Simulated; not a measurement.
## Single-point calculation of CH₂F₂N₂

- system: CH₂F₂N₂
- method: RKS PBE0-D4/def2-TZVPPD

The geometry is a complex of two molecules. The geometry comes from this level: PBE0-D4/def2-TZVP.

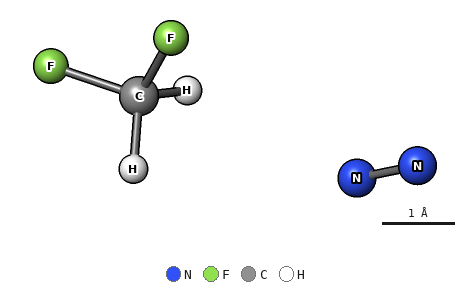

*The input geometry (ball-and-stick view, seen at an oblique angle).*

Bond lengths as drawn: C–F 1.35 Å, C–H 1.09 Å and N–N 1.09 Å.

## Input file
```yaml
crystal:
  periodic: [false, false, false]
  atoms:
    - {symbol: N, position_ang: [-0.304644, -0.715279, -3.124269]}
    - {symbol: N, position_ang: [-0.226423, -0.009197, -2.298558]}
    - {symbol: F, position_ang: [0.231627, 0.342847, 2.373510]}
    - {symbol: C, position_ang: [0.101078, 0.200650, 1.035801]}
    - {symbol: F, position_ang: [0.080656, -1.119858, 0.744185]}
    - {symbol: H, position_ang: [-0.847675, 0.644765, 0.723690]}
    - {symbol: H, position_ang: [0.965380, 0.656072, 0.545541]}
basis:
  gaussian: {orbitals: "def2-TZVPPD.json"}
hamiltonian: {xc: pbe0, dispersion: d4}
output: {orbitals: {seedname: orbitals}}
```

Run as:
```bash
dft run in.yaml --threads 4 --pin off --events-out ev --progress --plain --max-ram 9574MiB
```

## What the program printed
```
Functional definition: PBE0
  name "PBE0"
  cite "Adamo & Barone, J. Chem. Phys. 110, 6158 (1999) doi:10.1063/1.478522"
  cite "Perdew, Burke & Ernzerhof, Phys. Rev. Lett. 77, 3865 (1996) doi:10.1103/PhysRevLett.77.3865"
  parent pbe
  parameter a = 0.25
  parameter kappa = 0.804
  parameter beta = 0.06672455060314922
  exchange = (1 - a)*pbe_x(kappa = kappa, mu = beta*pi^2/3) + a*exact_x
  correlation = pbe_c(beta = beta)
1044 factors; their error is unknown
mean field evaluation 1: about -9475.7102 eV, gradient 3.7e1 eV
mean field evaluation 2: about -9475.9879 eV, gradient 3.6e1 eV
mean field evaluation 4: about -9477.8199 eV, gradient 1.5e0 eV
mean field evaluation 8: about -9477.8475 eV, gradient 4.6e-1 eV
mean field evaluation 16: about -9477.8477 eV, gradient 1.2e-5 eV
mean field -9477.84767531 eV, -348.3044777518 hartree, gradient 1.2e-5 eV, S^2 0.000000; 0 other end points of the search recorded, 0 dependent functions left out
reference -9477.84771392 eV, -348.3044791706 hartree; 20, 20 occupied and 205, 205 virtual orbitals, 1044 factors
Total energy: -9477.90421961 eV, -348.3065557165 hartree
```

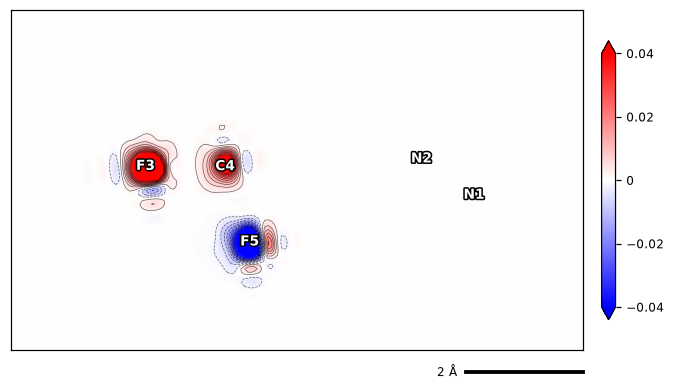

*The HOMO on the plane of atoms F3, C4 and F5 (values in Å⁻³ᐟ²; the overall sign is arbitrary).*

By Hirshfeld shares it lies mainly on F3 (25 %), F5 (25 %), C4 (25 %), H6 (15 %) and H7 (15 %). Its energy is −9.91 eV.

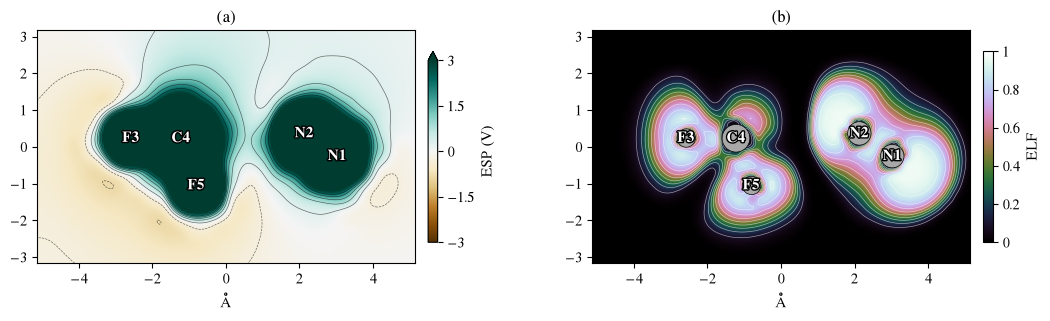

*(a) molecular electrostatic potential; (b) electron localisation function on the plane of atoms F3, C4 and F5. Grey discs, where drawn, cover atomic cores.*

Atoms in the plane: N, F and C. N–N (1.09 Å): the ELF peaks at about 0.85 between the atoms; a multiple bond by its length, whose ELF region spreads away from the axis. C–F (1.35 Å): the ELF peaks at about 0.85 between the atoms (a shared but strongly polarised pair).

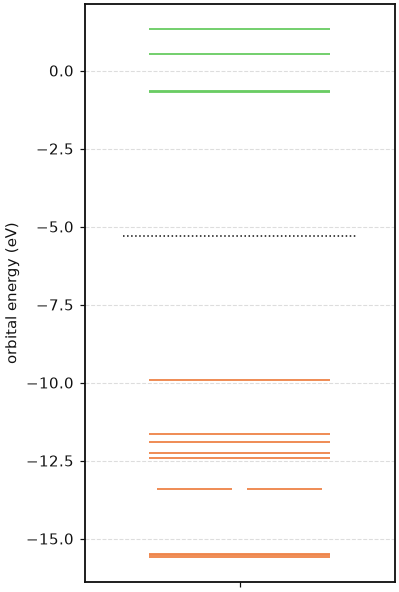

*Orbital energies near the frontier; the dotted line parts filled from empty levels, and levels within 0.02 eV of each other stand side by side.*

Highest filled −9.91 eV, lowest empty −0.68 eV, 9.23 eV apart.

## Summary

```csv
quantity,value
outcome,converged
total energy,−9477.9042 eV
mean-field energy,−9477.8477 eV
dispersion energy,−0.0565 eV
SCF solution under orbital rotations,stable
HOMO,−9.91 eV
LUMO,−0.68 eV
hardware,"4 threads of Intel Xeon, 31 GiB of memory available, shared host"
wall time,1 s (CPU time 3.1 s)
peak memory,0.47 GiB
```
